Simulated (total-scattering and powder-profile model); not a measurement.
# Co₃O₄: G(r) from the crystal structure

Co₃O₄ (space group Fd3̄m, No. 227); a = 8.065 Å. Total scattering of X-rays by this structure would give the G(r) below, computed and cut at Q = 27 Å⁻¹.

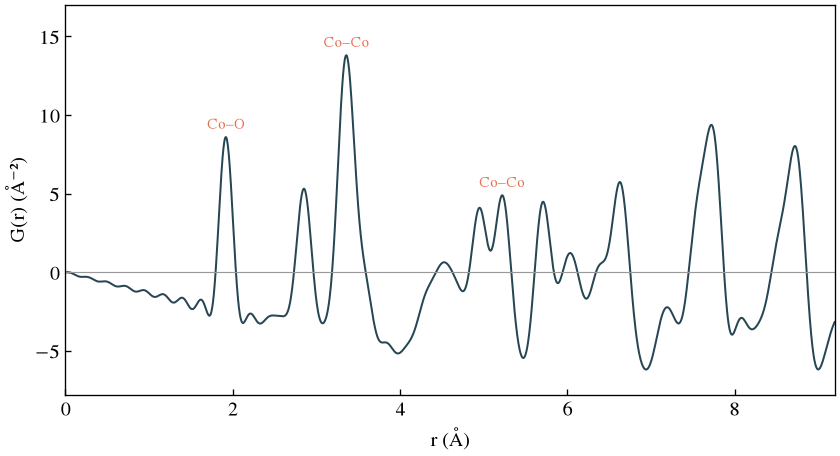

Co–O pairs make the first peak, at 1.92 Å. In the structure Co has on average 5.3 O neighbours at 1.92 Å. Next come O–O pairs at 2.55 Å. Below the first distance there are no pairs, so G(r) falls along −4πρ₀r, here with ρ₀ = 0.107 atoms/Å³; the ripples on that line and between the peaks come from the cut at Q = 27 Å⁻¹. With X-rays a pair counts by the product of its electrons: Co–Co weighs 11 times as much as O–O.
